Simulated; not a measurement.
**Run report: MgO, single-point calculation**

System: MgO (Fm-3m, 2 atoms in the cell).
Method: DFT r2SCAN, scalar-relativistic, plane waves, PAW, no spin polarisation.

The structure derives from a Materials Project entry. Figures and captions count atoms from 1; the log counts them from 0 in places.

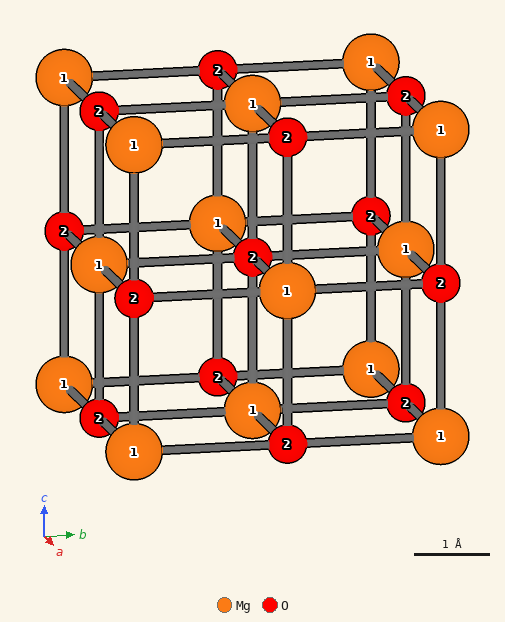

Fig. 1: The structure as given in the input (ball-and-stick view of the cell 4 times as large as that of the calculation, set on its symmetry axes, seen slightly off an axis; atoms are numbered from 1 in the order of the input).

Input file:
```yaml
crystal:
  lattice:
    - [0.0, 2.0970013927, 2.0970013927]
    - [2.0970013927, 0.0, 2.0970013927]
    - [2.0970013927, 2.0970013927, 0.0]
  atoms:
    - { symbol: Mg, position: [0.0, 0.0, 0.0] }
    - { symbol: O, position: [0.5, 0.5, 0.5] }
basis:
  ecutwfc: 500
kpoints:
  mp_grid: { grid: [8, 8, 8] }
hamiltonian:
  xc: r2scan
scf:
  occupations: { method: gaussian, width: 0.1 }
output:
  forces: true
  stress: true
  eigenvalues: true
```

Launch command:
```bash
dft run input.yaml --threads 1 --pin off --max-ram 2560MiB --backend cpu --events-out ev --progress --plain --runs-dir out
```

Log:
```
Engine: dft, aarch64-unknown-linux-gnu
Pseudopotentials: kind: paw
Pseudopotential: Mg, paw, valence charge 10, recommended cutoff 500 eV (meta_gga), Mg.paw
Pseudopotential: O, paw, valence charge 6, recommended cutoff 500 eV (meta_gga), O.paw
Functional definition: r2SCAN
  parameter k0 = 0.174
  parameter k1 = 0.065
  parameter a1 = 4.9479
  exchange = r2scan_x(k0 = k0, k1 = k1, a1 = a1)
  correlation = r2scan_c
Crystal: 2 atoms, lattice volume = 18.443 Å³
Basis set: ecut = 500 eV, 459 PW (Γ), exchange–correlation on 96×96×96 points (64 copies of the dense FFT grid, shifted against one another)
Bands: 12, of which v1, the nominal top of the filled ones, is band 8 counted from 1 (7 counted from 0)
Symmetry: 48 space group operations
Space group: Fm-3m (ITA 225), of the structure as read, at distance tolerance 2.6e-5 Å
k-points: 29 of 512
Non-local potential: Mg, projectors of the file, l = 0: 3, l = 1: 2, l = 2: 1
Non-local potential: O, projectors of the file, l = 0: 2, l = 1: 2, l = 2: 1
PAW form: soft (Blöchl's): semilocal exchange-correlation on the pseudo side does not see the compensation charge
PAW frozen core: Mg, regenerated for the run's functional (the file was generated under x = pbe(κ = 0.804, μ = 0.2195149727645171), c = pbe(β = 0.06672455060314922))
PAW frozen core: O, regenerated for the run's functional (the file was generated under x = pbe(κ = 0.804, μ = 0.2195149727645171), c = pbe(β = 0.06672455060314922))
PAW one-centre angular grid: Mg, 302 points (default); XC on 224 Gauss nodes
PAW one-centre angular grid: O, 302 points (default); XC on 160 Gauss nodes
Initial density: superposition of atomic densities (neutral atoms: chi_scale 0, normalization atom), corrected by the library's trained network
Initial wavefunctions: pseudopotential atomic-orbital guess
Functional: x = r2scan, c = r2scan; τ floored in thin density (d = 2e-4 eV/Å³)
SCF iter   1: F=—  HF=-2498.249129 eV  |F-HF|=—  |Δ(HF+E_count)|=         —  Δρ=9.82e-3  dr2=1.01e-2  dr2_τ=7.27e-2  ethr=1.77e-3  ⟨swp⟩=5.2  Hψ=2018  notcnv=0
preconditioner: auto → none  [insulator: Δε(μ)=5.676 eV  Ē_g=20.158 eV  σ=0.100 eV  W_gap=1.00  n_scr=8 (ndim 8)  ℏωp=24.5 eV  f_vac=0.000  D(μ)=0.00/eV (n_scr^D=0)  ε∞_Penn≈2.5]
SCF iter   2: F=—  HF=-2498.334401 eV  |F-HF|=—  |Δ(HF+E_count)|=   8.53e-2  Δρ=4.72e-3  dr2=1.62e-3  dr2_τ=2.28e-4  ethr=6.33e-5  ⟨swp⟩=2.0  Hψ=925  notcnv=0
SCF iter   3: F=—  HF=-2498.334452 eV  |F-HF|=—  |Δ(HF+E_count)|=   5.15e-5  Δρ=9.54e-4  dr2=8.04e-5  dr2_τ=1.36e-5  ethr=1.01e-5  ⟨swp⟩=2.0  Hψ=461  notcnv=0
SCF iter   4: F=—  HF=-2498.334450 eV  |F-HF|=—  |Δ(HF+E_count)|=   2.48e-6  Δρ=1.86e-4  dr2=3.98e-6  dr2_τ=6.48e-7  ethr=5.02e-7  ⟨swp⟩=2.0  Hψ=541  notcnv=0
iter 5 did not close the SCF: its close was put off for the readings that it lacked (scf_convergence_deferred on its scf_iter line)
SCF iter   5: F=-2498.334449 eV  HF=-2498.334449 eV  |F-HF|=6.49e-8  |Δ(HF+E_count)|=   1.07e-6  Δρ=2.81e-5  dr2=7.46e-8  dr2_τ=1.83e-8  ethr=2.49e-8  ⟨swp⟩=2.0  Hψ=454  notcnv=0
SCF iter   6: F=-2498.334449 eV  HF=-2498.334449 eV  |F-HF|=1.04e-9  |Δ(HF+E_count)|=   8.60e-8  Δρ=8.31e-6  dr2=2.39e-9  dr2_τ=1.01e-9  ethr=4.66e-10  ⟨swp⟩=2.1  Hψ=1172  notcnv=0
SCF 1 converged in 6 iterations: F = -2498.334449 eV  dr2 = 2.39e-9
  greatest PAW one-centre occupation: 1.000 electrons in one spin orbital (limit 2), on the Mg atom at site 0 (counted from 0), in its partial waves of l = 0
SCF converged after 6 iterations
Free energy (F): -2498.334449 eV
Harris-Foulkes:  -2498.334449 eV  (|F-HF|=1.04e-9)
Internal energy: -2498.334449 eV  (E = F + TS)
E sigma→0 (E₀):  -2498.334449 eV
Fermi energy:    10.758530 eV
--- Per-component energies (eV) ---
  E_band       = -309.684618
  E_kinetic    = 256.971007
  E_local      = -1596.875996  (includes V_loc(G=0)·N_el)
  E_nonlocal   = 142.552716
  E_hartree    = 553.330115
  E_xc         = -103.366618
  E_vxc        = -149.163728  (∫ρ·V_xc dr)
  E_paw        = -455.969934  (= ΣΔE_a)
  E_vpaw       = -79.461937  (= ΣTr[D̂ρ^β])
  E_aug_tail   = 0.001063  (compensation charges beyond the density's cutoff)
  E_vtau       = 9.632782  (kinetic-family band-sum trace: ∫τ·v_τ [+ j·A + Jᵃ·Aᵃ] dr)
  E_ewald      = -1294.918655
  E_core_change = -0.058149  (= ΣΔE_core)
  E_smearing   = -0.000000  (= −TS)
  E_closure    = -0.000000  (closes the sum)
  Σ components = -2498.334449   (vs F -2498.334449, Δ=0.00e0)
--- Forces (eV/Å), atoms counted from 1 ---
  atom   1  Mg    -0.00000000    -0.00000000     0.00000000
  atom   2  O      0.00000000    -0.00000000    -0.00000000
  max |Σ_I F_I| component: 1.52e-29 eV/Å
--- Stress (GPa, compression-positive) ---
        1.263387      -0.000000       0.000000
        0.000000       1.263387       0.000000
        0.000000       0.000000       1.263387
  P = ⅓ Tr σ = 1.2634 GPa (12.634 kbar)
--- Band table (eV; the first three rows and the last of 29) ---
  k-point 0: bands = ["-66.9983", "-32.0764", "-32.0764", "-32.0764", "-10.3919", "7.8774", "7.8774", "7.8774", "13.6378", "24.7774", "24.7774", "24.7774"]
  k-point 1: bands = ["-66.9971", "-32.0898", "-32.0776", "-32.0776", "-10.2216", "6.9484", "7.7690", "7.7690", "14.5356", "23.1110", "25.1647", "25.1647"]
  k-point 2: bands = ["-66.9940", "-32.1219", "-32.0806", "-32.0806", "-9.7822", "5.2225", "7.5190", "7.5190", "16.0085", "21.6043", "25.7520", "25.7520"]
  k-point 28: bands = ["-66.9869", "-32.1284", "-32.1284", "-32.1084", "-8.7926", "4.8919", "4.8919", "6.0821", "20.6726", "20.6726", "21.4448", "24.7500"]
```

Summary:

- outcome: converged
- space group (tolerance 0.01 Å): Fm-3m (225)
- electrons treated: 16
- free energy: −2498.3344 eV
- Fermi energy: 10.759 eV
- gap on the k-point mesh: 5.76 eV
- pressure: 1.26 GPa
- largest force (length of the vector): under 0.001 eV/Å
- hardware: 1 thread of Arm Neoverse V1, 24 GiB of memory available, shared host
- wall time: 1.6 s
- peak memory: 0.31 GiB
